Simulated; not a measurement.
# CHNSi (triplet): one geometry, many settings at a displaced geometry (v2)

Aim: run CHNSi (triplet) at one geometry under a spread of methods and options, and see what each costs and gives.

Method: the settings change from run to run; program: unnamed code, Gaussian basis.

20 further runs of the same task are left out: 6 that didn't finish, 14 set aside as unsound or not needed.

### 1 What is computed

The geometry is a PBE0/def2-TZVP stationary point (not a proven minimum) with its atoms shifted at random (size 0.100 Å).

4 atoms, charge 0, spin multiplicity 3.

Atoms are counted from 1 here; the program's logs count them from 0.

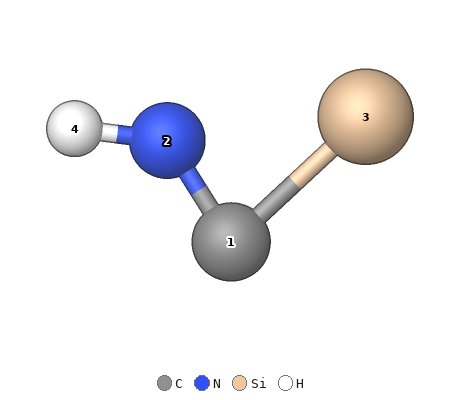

The structure; carbon grey, nitrogen blue, silicon light orange, hydrogen white; atoms are numbered from 1 in the order of the file.

### 2 MP2 on UHF/cc-pVDZ

in.yaml reads:

```yaml
crystal:
  periodic: [false, false, false]
  atoms:
    - {symbol: C, position_ang: [0.086973, -0.773254, 0.775097]}
    - {symbol: N, position_ang: [-0.077901, 0.429240, 1.120553]}
    - {symbol: Si, position_ang: [-0.001280, 0.086148, -0.962358]}
    - {symbol: H, position_ang: [0.081828, 0.848851, 2.007664]}
basis:
  gaussian: {orbitals: cc-pVDZ, point_charges: [{charge: -1.00, position_ang: [3.221, -0.569, 0.713]}]}
magnetization: {spin_polarized: true, initial_magnetization: 2}
correlation: {method: mp2, electrons: all}
scf: {lower_state_search: off}
```

Started as:

```console
$ dft run in.yaml --threads 1 --pin off --events-out ev --progress --plain --max-ram 2393MiB
```

Log:

```text
Functional definition: HF
  name "HF"
  cite "Fock, Z. Phys. 61, 126 (1930) doi:10.1007/BF01340294"
  parent pbe
  exchange = exact_x
  correlation = 0
these checks for a lower state are left out or cut short: stability, starts, cluster_reference, orbital_swaps, neighbouring_geometries, increment
499 factors; integrals over basis functions are off by at most 1.1e-3 eV
mean field evaluation 1: about -10384.1351 eV, gradient 1.7e1 eV
mean field evaluation 2: about -10384.1384 eV, gradient 1.7e1 eV
mean field evaluation 4: about -10386.3921 eV, gradient 3.3e0 eV
mean field evaluation 8: about -10386.7644 eV, gradient 2.4e-1 eV
mean field -10386.76871607 eV, -381.7067099109 hartree, gradient 1.8e-6 eV, S^2 2.072638; 0 other end points of the search recorded, 0 dependent functions left out
reference -10386.76871607 eV, -381.7067099109 hartree; 15, 13 occupied and 36, 38 virtual orbitals, 499 factors
second order -9.25771858 eV of doubles, -0.00000000 eV of singles
Total energy: -10396.02643465 eV, -382.0469247935 hartree
Checks for a lower state left out: stability, starts, cluster_reference, orbital_swaps, neighbouring_geometries, increment
```

It took 2.2 s on 1 thread of Intel Xeon at 2.50GHz, shared host.

From the report: ⟨S²⟩ of the determinant 2.073 (pure triplet: 2.00).

### 3 CCSD(T) on ROHF/cc-pVDZ

in.yaml reads:

```yaml
crystal:
  periodic: [false, false, false]
  atoms:
    - {symbol: C, position_ang: [0.086973, -0.773254, 0.775097]}
    - {symbol: N, position_ang: [-0.077901, 0.429240, 1.120553]}
    - {symbol: Si, position_ang: [-0.001280, 0.086148, -0.962358]}
    - {symbol: H, position_ang: [0.081828, 0.848851, 2.007664]}
basis:
  gaussian: {orbitals: cc-pVDZ, fitting: {mean_field: def2-universal-jkfit}}
magnetization: {spin_polarized: false, initial_magnetization: 2}
correlation: {method: ccsd_t, electrons: valence}
scf: {lower_state_search: full}
output: {forces: true}
```

Same command.

Log:

```text
Functional definition: HF
  name "HF"
  cite "Fock, Z. Phys. 61, 126 (1930) doi:10.1007/BF01340294"
  parent pbe
  exchange = exact_x
  correlation = 0
298 factors; integrals over basis functions are off by at most 1.9e-1 eV
mean field evaluation 1: about -10383.9268 eV, gradient 2.3e1 eV
mean field evaluation 2: about -10384.8040 eV, gradient 2.0e1 eV
mean field evaluation 4: about -10386.2509 eV, gradient 1.5e0 eV
mean field evaluation 8: about -10386.3086 eV, gradient 2.8e-3 eV
mean field evaluation 16: about -10386.3076 eV, gradient 1.6e-1 eV
mean field evaluation 32: about -10312.3126 eV, gradient 1.4e2 eV
mean field evaluation 64: about -10385.6749 eV, gradient 7.0e0 eV
mean field evaluation 96: about -10385.5551 eV, gradient 3.0e0 eV
mean field evaluation 128: about -10386.3086 eV, gradient 2.9e-6 eV
mean field evaluation 160: about -10382.0385 eV, gradient 1.8e1 eV
mean field evaluation 192: about -10381.2026 eV, gradient 2.7e-1 eV
mean field evaluation 224: about -10381.8240 eV, gradient 3.9e0 eV
mean field -10386.30857624 eV, -381.6898000840 hartree, gradient 1.6e-6 eV, S^2 2.000000; 13 other end points of the search recorded, 0 dependent functions left out
mean field evaluation 256: about -10386.4489 eV, gradient 1.5e0 eV
determinant -10386.30857624 eV, -381.6898000840 hartree, with singles and doubles -10396.41875872 eV, -382.0613424372 hartree
determinant -10384.91897119 eV, -381.6387330402 hartree, with singles and doubles -10395.00311429 eV, -382.0093184639 hartree
determinant -10382.97343871 eV, -381.5672360404 hartree, with singles and doubles -10393.19007233 eV, -381.9426904009 hartree
determinant -10382.87389897 eV, -381.5635780226 hartree, with singles and doubles -10393.32120263 eV, -381.9475093504 hartree
7 core orbitals not correlated: weight in the atoms' cores, before any rotation towards them, 1.000 or more for the frozen orbitals, at most 0.000 for the correlated occupied ones
reference -10386.30857624 eV, -381.6898000840 hartree; 8, 6 occupied and 36, 38 virtual orbitals, 298 factors
second order -9.23424367 eV of doubles, -0.13381537 eV of singles
cycle   1  -10.10956579 eV  change    6.2e-4 eV  update   3.2e-3
cycle   2  -10.11012714 eV  change   -5.6e-4 eV  update   2.4e-3
cycle   3  -10.10958250 eV  change    5.4e-4 eV  update   1.4e-3
cycle   4  -10.11047009 eV  change   -8.9e-4 eV  update   6.2e-4
cycle   5  -10.11158325 eV  change   -1.1e-3 eV  update   2.3e-4
cycle   6  -10.11169917 eV  change   -1.2e-4 eV  update   1.6e-4
cycle   7  -10.11153025 eV  change    1.7e-4 eV  update   1.1e-4
cycle   8  -10.11149348 eV  change    3.7e-5 eV  update   5.4e-5
cycle   9  -10.11151803 eV  change   -2.5e-5 eV  update   2.9e-5
cycle  10  -10.11152776 eV  change   -9.7e-6 eV  update   1.3e-5
cycle  11  -10.11152407 eV  change    3.7e-6 eV  update   8.0e-6
cycle  12  -10.11151924 eV  change    4.8e-6 eV  update   2.7e-6
cycle  13  -10.11152082 eV  change   -1.6e-6 eV  update   1.2e-6
cycle  14  -10.11152133 eV  change   -5.1e-7 eV  update   5.6e-7
perturbative correction -0.44885494 eV, -0.0164951148 hartree
the calculation of the forces begins
Total energy: -10396.86895251 eV, -382.0778867538 hartree
Atom 0 at     0.086973    -0.773254     0.775097 Å, force     0.039280    -0.762738     0.382967 eV/Å
Atom 1 at    -0.077901     0.429240     1.120553 Å, force    -0.115745    -0.282257    -0.650422 eV/Å
Atom 2 at    -0.001280     0.086148    -0.962358 Å, force    -0.046269     0.252927    -1.032656 eV/Å
Atom 3 at     0.081828     0.848851     2.007664 Å, force     0.122734     0.792068     1.300110 eV/Å
Dipole moment:     0.036462     0.218250     0.385186 e Å
```

It took 30 s on 1 thread of Intel Xeon at 2.50GHz, shared host.

From the report: correlation -10.5604 eV; T1 0.032; largest double amplitude 0.07.

### 4 CCSD(T) on ROHF/6-31G

Edit in.yaml of step 3 so:

```diff
@@ -8,6 +8,7 @@
 basis:
-  gaussian: {orbitals: cc-pVDZ, fitting: {mean_field: def2-universal-jkfit}}
+  gaussian: {orbitals: 6-31G}
 magnetization: {spin_polarized: false, initial_magnetization: 2}
-correlation: {method: ccsd_t, electrons: valence}
-scf: {lower_state_search: full}
+correlation: {method: ccsd_t, electrons: all}
+accuracy: high
+scf: {omitted_lower_state_checks: [cluster_reference]}
 output: {forces: true}
```

Launched as before.

Log:

```text
Functional definition: HF
  name "HF"
  cite "Fock, Z. Phys. 61, 126 (1930) doi:10.1007/BF01340294"
  parent pbe
  exchange = exact_x
  correlation = 0
these checks for a lower state are left out or cut short: cluster_reference
798 factors; integrals over basis functions are off by at most 3.2e-9 eV
mean field evaluation 1: about -10382.0140 eV, gradient 2.0e1 eV
mean field evaluation 2: about -10382.0205 eV, gradient 2.0e1 eV
mean field evaluation 4: about -10383.7001 eV, gradient 3.3e0 eV
mean field evaluation 8: about -10383.9153 eV, gradient 2.6e-1 eV
mean field evaluation 16: about -10383.7889 eV, gradient 1.8e0 eV
mean field evaluation 32: about -10383.8591 eV, gradient 1.3e0 eV
mean field -10383.91748335 eV, -381.6019290409 hartree, gradient 5.7e-8 eV, S^2 2.000000; 4 other end points of the search recorded, 0 dependent functions left out
reference -10383.91748335 eV, -381.6019290409 hartree; 15, 13 occupied and 18, 20 virtual orbitals, 798 factors
second order -6.15062750 eV of doubles, -0.06625846 eV of singles
cycle   1  -6.28790788 eV  change   -7.0e-2 eV  update   1.1e-1
cycle   2  -6.62762272 eV  change   -3.4e-1 eV  update   4.0e-2
cycle   3  -6.74877502 eV  change   -1.2e-1 eV  update   2.5e-2
cycle   4  -6.75121098 eV  change   -2.4e-3 eV  update   1.0e-2
cycle   5  -6.75746257 eV  change   -6.3e-3 eV  update   5.8e-3
cycle   6  -6.75848026 eV  change   -1.0e-3 eV  update   3.2e-3
cycle   7  -6.75852414 eV  change   -4.4e-5 eV  update   1.4e-3
cycle   8  -6.75902910 eV  change   -5.0e-4 eV  update   7.2e-4
cycle   9  -6.75899164 eV  change    3.7e-5 eV  update   3.8e-4
cycle  10  -6.75900386 eV  change   -1.2e-5 eV  update   1.8e-4
cycle  11  -6.75903415 eV  change   -3.0e-5 eV  update   1.0e-4
cycle  12  -6.75902088 eV  change    1.3e-5 eV  update   5.6e-5
cycle  13  -6.75901165 eV  change    9.2e-6 eV  update   3.0e-5
cycle  14  -6.75898762 eV  change    2.4e-5 eV  update   1.5e-5
cycle  15  -6.75899949 eV  change   -1.2e-5 eV  update   6.9e-6
cycle  16  -6.75899833 eV  change    1.2e-6 eV  update   3.1e-6
cycle  17  -6.75899986 eV  change   -1.5e-6 eV  update   1.4e-6
cycle  18  -6.75899946 eV  change    3.9e-7 eV  update   6.4e-7
cycle  19  -6.75899933 eV  change    1.3e-7 eV  update   3.1e-7
cycle  20  -6.75899936 eV  change   -3.3e-8 eV  update   1.6e-7
cycle  21  -6.75899932 eV  change    3.9e-8 eV  update   9.1e-8
cycle  22  -6.75899935 eV  change   -3.0e-8 eV  update   5.6e-8
cycle  23  -6.75899937 eV  change   -1.4e-8 eV  update   3.7e-8
cycle  24  -6.75899842 eV  change    9.5e-7 eV  update   1.8e-7
cycle  25  -6.75899832 eV  change    9.9e-8 eV  update   7.1e-8
cycle  26  -6.75899824 eV  change    7.8e-8 eV  update   2.8e-8
cycle  27  -6.75899823 eV  change    4.6e-9 eV  update   1.5e-8
cycle  28  -6.75899823 eV  change    1.6e-9 eV  update   7.8e-9
cycle  29  -6.75899823 eV  change   3.0e-10 eV  update   4.2e-9
cycle  30  -6.75899823 eV  change  -5.8e-10 eV  update   2.0e-9
perturbative correction -0.27407181 eV, -0.0100719532 hartree
the calculation of the forces begins
Total energy: -10390.95055339 eV, -381.8603895978 hartree
Atom 0 at     0.086973    -0.773254     0.775097 Å, force     0.125334    -2.169334     0.497992 eV/Å
Atom 1 at    -0.077901     0.429240     1.120553 Å, force     0.108971     0.714160     0.719110 eV/Å
Atom 2 at    -0.001280     0.086148    -0.962358 Å, force    -0.109724     0.482629    -2.250462 eV/Å
Atom 3 at     0.081828     0.848851     2.007664 Å, force    -0.124581     0.972545     1.033360 eV/Å
Dipole moment:     0.064907     0.152253     0.440831 e Å
Checks for a lower state left out: cluster_reference
```

It took 35 s on 1 thread of Intel Xeon at 2.50GHz, shared host.

From the report: correlation -7.0331 eV; T1 0.023; largest double amplitude 0.08.

### 5 CCSDT on ROHF/6-31G

Edit in.yaml of step 4 so:

```diff
@@ -8,7 +8,5 @@
 basis:
-  gaussian: {orbitals: 6-31G}
+  gaussian: {orbitals: 6-31G, point_charges: [{charge: 1.00, position_ang: [3.689, -0.434, -0.005]}]}
 magnetization: {spin_polarized: false, initial_magnetization: 2}
-correlation: {method: ccsd_t, electrons: all}
-accuracy: high
+correlation: {method: ccsdt, electrons: outside_noble_gas}
 scf: {omitted_lower_state_checks: [cluster_reference]}
-output: {forces: true}
```

Launched as before.

Log:

```text
Functional definition: HF
  name "HF"
  cite "Fock, Z. Phys. 61, 126 (1930) doi:10.1007/BF01340294"
  parent pbe
  exchange = exact_x
  correlation = 0
these checks for a lower state are left out or cut short: cluster_reference
755 factors; integrals over basis functions are off by at most 1.1e-7 eV
mean field evaluation 1: about -10382.3196 eV, gradient 1.9e1 eV
mean field evaluation 2: about -10382.3259 eV, gradient 1.9e1 eV
mean field evaluation 4: about -10383.9387 eV, gradient 3.3e0 eV
mean field evaluation 8: about -10384.1385 eV, gradient 2.5e-1 eV
mean field evaluation 16: about -10382.7311 eV, gradient 8.1e0 eV
mean field -10384.14054712 eV, -381.6101264834 hartree, gradient 1.9e-6 eV, S^2 2.000000; 2 other end points of the search recorded, 0 dependent functions left out
7 core orbitals not correlated: weight in the atoms' cores, before any rotation towards them, 1.000 or more for the frozen orbitals, at most 0.000 for the correlated occupied ones
reference -10384.14054712 eV, -381.6101264834 hartree; 8, 6 occupied and 18, 20 virtual orbitals, 755 factors
second order -6.02587122 eV of doubles, -0.06795797 eV of singles
cycle   1  -6.16596545 eV  change   -7.1e-2 eV  update   1.2e-1
cycle   2  -6.61837661 eV  change   -4.5e-1 eV  update   5.9e-2
cycle   3  -6.92964475 eV  change   -3.1e-1 eV  update   3.3e-2
cycle   4  -6.92326363 eV  change    6.4e-3 eV  update   1.3e-2
cycle   5  -6.92896774 eV  change   -5.7e-3 eV  update   9.1e-3
cycle   6  -6.93644733 eV  change   -7.5e-3 eV  update   5.0e-3
cycle   7  -6.93978559 eV  change   -3.3e-3 eV  update   3.1e-3
cycle   8  -6.93780252 eV  change    2.0e-3 eV  update   1.5e-3
cycle   9  -6.93856476 eV  change   -7.6e-4 eV  update   8.1e-4
cycle  10  -6.93841068 eV  change    1.5e-4 eV  update   4.3e-4
cycle  11  -6.93879592 eV  change   -3.9e-4 eV  update   2.5e-4
cycle  12  -6.93871416 eV  change    8.2e-5 eV  update   1.1e-4
cycle  13  -6.93874670 eV  change   -3.3e-5 eV  update   7.0e-5
cycle  14  -6.93876341 eV  change   -1.7e-5 eV  update   3.3e-5
cycle  15  -6.93877015 eV  change   -6.7e-6 eV  update   1.9e-5
cycle  16  -6.93877415 eV  change   -4.0e-6 eV  update   1.1e-5
cycle  17  -6.93876478 eV  change    9.4e-6 eV  update   6.7e-6
cycle  18  -6.93876165 eV  change    3.1e-6 eV  update   4.4e-6
cycle  19  -6.93876264 eV  change   -9.9e-7 eV  update   2.7e-6
cycle  20  -6.93876359 eV  change   -9.5e-7 eV  update   1.4e-6
cycle  21  -6.93876451 eV  change   -9.2e-7 eV  update   8.2e-7
Total energy: -10391.07931163 eV, -381.8651213758 hartree
Checks for a lower state left out: cluster_reference
```

Wall time 20 s (1 thread of Intel Xeon at 2.50GHz, shared host).

From the report: correlation -6.9388 eV; T1 0.033; largest double amplitude 0.10.

### 6 HF/cc-pVDZ

in.yaml reads:

```yaml
crystal:
  periodic: [false, false, false]
  atoms:
    - {symbol: C, position_ang: [0.086973, -0.773254, 0.775097]}
    - {symbol: N, position_ang: [-0.077901, 0.429240, 1.120553]}
    - {symbol: Si, position_ang: [-0.001280, 0.086148, -0.962358]}
    - {symbol: H, position_ang: [0.081828, 0.848851, 2.007664]}
basis:
  gaussian: {orbitals: cc-pVDZ, fitting: {mean_field: def2-universal-jkfit}}
magnetization: {spin_polarized: false, initial_magnetization: 2}
hamiltonian: {xc: hf}
scf: {lower_state_search: off}
output: {forces: true, orbitals: {seedname: orbitals}}
```

Launched as before.

Log:

```text
Functional definition: HF
  name "HF"
  cite "Fock, Z. Phys. 61, 126 (1930) doi:10.1007/BF01340294"
  parent pbe
  exchange = exact_x
  correlation = 0
these checks for a lower state are left out or cut short: stability, starts, cluster_reference, orbital_swaps, neighbouring_geometries, increment
298 factors; integrals over basis functions are off by at most 1.9e-1 eV
mean field evaluation 1: about -10383.9268 eV, gradient 2.3e1 eV
mean field evaluation 2: about -10384.8040 eV, gradient 2.0e1 eV
mean field evaluation 4: about -10386.2509 eV, gradient 1.5e0 eV
mean field evaluation 8: about -10386.3086 eV, gradient 2.8e-3 eV
mean field -10386.30857624 eV, -381.6898000840 hartree, gradient 1.6e-6 eV, S^2 2.000000; 0 other end points of the search recorded, 0 dependent functions left out
the calculation of the forces begins
reference -10386.30857624 eV, -381.6898000840 hartree; 15, 13 occupied and 36, 38 virtual orbitals, 298 factors
Total energy: -10386.30857624 eV, -381.6898000840 hartree
Atom 0 at     0.086973    -0.773254     0.775097 Å, force    -0.224005     1.471156     1.076411 eV/Å
Atom 1 at    -0.077901     0.429240     1.120553 Å, force     0.301685    -1.939945    -1.200425 eV/Å
Atom 2 at    -0.001280     0.086148    -0.962358 Å, force    -0.079026     0.245364    -0.552316 eV/Å
Atom 3 at     0.081828     0.848851     2.007664 Å, force     0.001346     0.223425     0.676330 eV/Å
Dipole moment:     0.058009     0.135102     0.344103 e Å
Checks for a lower state left out: stability, starts, cluster_reference, orbital_swaps, neighbouring_geometries, increment
```

Run time: 1.2 s. Hardware: 1 thread of Intel Xeon at 2.50GHz, shared host.

### 7 MRCISD+Q(relaxed)(8,6)/6-31G

in.yaml reads:

```yaml
crystal:
  periodic: [false, false, false]
  atoms:
    - {symbol: C, position_ang: [0.086973, -0.773254, 0.775097]}
    - {symbol: N, position_ang: [-0.077901, 0.429240, 1.120553]}
    - {symbol: Si, position_ang: [-0.001280, 0.086148, -0.962358]}
    - {symbol: H, position_ang: [0.081828, 0.848851, 2.007664]}
basis:
  gaussian: {orbitals: 6-31G}
magnetization: {spin_polarized: false, initial_magnetization: 2}
correlation: {method: fic_mrcisd_q_relaxed, electrons: outside_noble_gas, active_space: {window: {electrons: 8, orbitals: 6}}}
scf: {lower_state_search: light}
```

Same command.

Log:

```text
Functional definition: HF
  name "HF"
  cite "Fock, Z. Phys. 61, 126 (1930) doi:10.1007/BF01340294"
  parent pbe
  exchange = exact_x
  correlation = 0
431 factors; integrals over basis functions are off by at most 2.2e-4 eV
mean field evaluation 1: about -10382.0144 eV, gradient 2.0e1 eV
mean field evaluation 2: about -10382.0204 eV, gradient 2.0e1 eV
mean field evaluation 4: about -10383.6997 eV, gradient 3.3e0 eV
mean field evaluation 8: about -10383.9150 eV, gradient 2.6e-1 eV
mean field evaluation 16: about -10383.7934 eV, gradient 1.2e0 eV
mean field evaluation 32: about -10383.8596 eV, gradient 1.3e0 eV
mean field -10383.91725397 eV, -381.6019206113 hartree, gradient 2.4e-6 eV, S^2 2.000000; 4 other end points of the search recorded, 0 dependent functions left out
reference -10383.91725397 eV, -381.6019206113 hartree; 15, 13 occupied and 18, 20 virtual orbitals, 431 factors
state -10385.03233096 eV, -381.6428989352 hartree
contracted CI cycle   1: correlation 0.00000000 eV, 0.0000000000 hartree, residual 1.87e1 eV
contracted CI cycle   2: correlation -4.78138183 eV, -0.1757125415 hartree, residual 4.19e0 eV
contracted CI cycle   3: correlation -5.08020754 eV, -0.1866941834 hartree, residual 1.64e0 eV
contracted CI cycle   4: correlation -5.12667428 eV, -0.1884018050 hartree, residual 6.98e-1 eV
contracted CI cycle   5: correlation -5.13520298 eV, -0.1887152287 hartree, residual 3.00e-1 eV
contracted CI cycle   6: correlation -5.13733153 eV, -0.1887934514 hartree, residual 1.54e-1 eV
contracted CI cycle   7: correlation -5.13785327 eV, -0.1888126251 hartree, residual 6.45e-2 eV
contracted CI cycle   8: correlation -5.13795643 eV, -0.1888164162 hartree, residual 3.06e-2 eV
contracted CI cycle   9: correlation -5.13797766 eV, -0.1888171963 hartree, residual 1.42e-2 eV
contracted CI cycle  10: correlation -5.13798249 eV, -0.1888173739 hartree, residual 6.64e-3 eV
contracted CI cycle  11: correlation -5.13798340 eV, -0.1888174074 hartree, residual 2.87e-3 eV
contracted CI cycle  12: correlation -5.13798358 eV, -0.1888174140 hartree, residual 1.18e-3 eV
state -10385.03233096 eV, -381.6428989352 hartree; corrected -10390.69304227 eV, -381.8509262388 hartree
Total energy: -10390.69304227 eV, -381.8509262388 hartree
```

Wall time 6.5 s (1 thread of Intel Xeon at 2.50GHz, shared host).

From the report: 225 determinants; active occupations 2.00, 1.98, 1.93, 1.02, 1.00, 0.08.

### 8 CASCI(4,3)/STO-3G

in.yaml reads:

```yaml
crystal:
  periodic: [false, false, false]
  atoms:
    - {symbol: C, position_ang: [0.086973, -0.773254, 0.775097]}
    - {symbol: N, position_ang: [-0.077901, 0.429240, 1.120553]}
    - {symbol: Si, position_ang: [-0.001280, 0.086148, -0.962358]}
    - {symbol: H, position_ang: [0.081828, 0.848851, 2.007664]}
basis:
  gaussian: {orbitals: STO-3G}
magnetization: {spin_polarized: false, initial_magnetization: 2}
correlation: {active_space: {window: {electrons: 4, orbitals: 3}, fixed_orbitals: true}}
accuracy: high
output: {forces: true}
```

Launched as before.

Log:

```text
Functional definition: HF
  name "HF"
  cite "Fock, Z. Phys. 61, 126 (1930) doi:10.1007/BF01340294"
  parent pbe
  exchange = exact_x
  correlation = 0
364 factors; integrals over basis functions are off by at most 5.8e-9 eV
mean field evaluation 1: about -10260.5836 eV, gradient 1.2e1 eV
mean field evaluation 2: about -10260.6678 eV, gradient 1.1e1 eV
mean field evaluation 4: about -10262.0663 eV, gradient 2.7e0 eV
mean field evaluation 8: about -10262.3189 eV, gradient 8.7e-2 eV
mean field evaluation 16: about -10262.3185 eV, gradient 2.4e-8 eV
mean field -10262.31852279 eV, -377.1332496631 hartree, gradient 2.4e-8 eV, S^2 2.000000; 3 other end points of the search recorded, 0 dependent functions left out
reference -10262.31852279 eV, -377.1332496631 hartree; 15, 13 occupied and 5, 7 virtual orbitals, 364 factors
state -10262.31852279 eV, -377.1332496631 hartree
the calculation of the forces begins
Total energy: -10262.31852279 eV, -377.1332496631 hartree
Atom 0 at     0.086973    -0.773254     0.775097 Å, force     0.076564    -0.506692    -0.143986 eV/Å
Atom 1 at    -0.077901     0.429240     1.120553 Å, force    -0.135069    -0.178219    -2.894462 eV/Å
Atom 2 at    -0.001280     0.086148    -0.962358 Å, force    -0.123706    -0.011696     0.826978 eV/Å
Atom 3 at     0.081828     0.848851     2.007664 Å, force     0.182210     0.696607     2.211470 eV/Å
Dipole moment:     0.061157     0.102892     0.039640 e Å
```

Wall time 1.5 s (1 thread of Intel Xeon at 2.50GHz, shared host).

From the report: 9 determinants; active occupations 2.00, 1.00, 1.00. With so small a space the active step adds no correlation: the energy is the mean field's.

(Continued in part 2 of 2.)
